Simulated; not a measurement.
# NaI: does the functional matter for S of electrons?

NaI, cubic, space group Fm3̄m (No. 225), a = 6.473 Å. The same cell, computed in Quantum ESPRESSO with LDA and PBE; rigid bands, constant relaxation time.

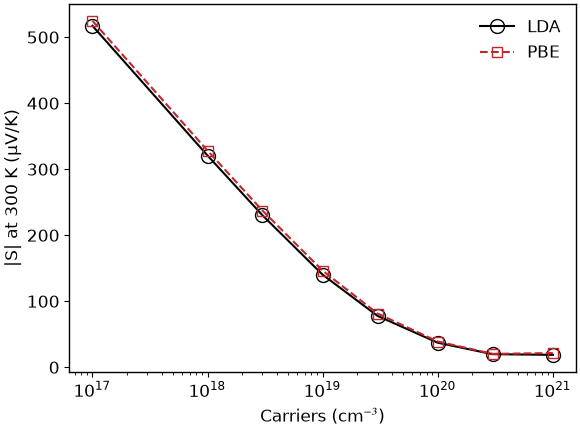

| functional | gap (eV) | |S| at 10²⁰ cm⁻³ (µV/K) |
| --- | --- | --- |
| LDA | 3.33 | 37 |
| PBE | 3.64 | 39 |

The gap ranges from 3.33 to 3.64 eV, but |S| of electrons at 10²⁰ cm⁻³ differs by only 2 µV/K: with one kind of carrier S depends on the shape of its own band edge, not on the gap. The runs have no spin–orbit coupling.

Measured cost of this study's runs, whether or not they are used above (Quantum ESPRESSO's pw.x, NaI, 2 atoms, cutoff 88 Ry), all on 4 MPI ranks of Arm Neoverse V1, shared host:

| run | level | k-mesh | dense mesh | wall time |
| --- | --- | --- | --- | --- |
| SCF | LDA | 6×6×6 | – | 6.4 s |
| states at fixed density | LDA | 16×16×16 | 16×16×16 | 44 s |
| bands at fixed density | LDA | – | – | 55 s |
| SCF | PBE | 6×6×6 | – | 7.7 s |
| states at fixed density | PBE | 16×16×16 | 16×16×16 | 46 s |
| bands at fixed density | PBE | – | – | 54 s |

Each time is that of one step. Some steps read the files of earlier runs, which need not all be listed here.

[This study's Quantum ESPRESSO runs used version 7.5.]
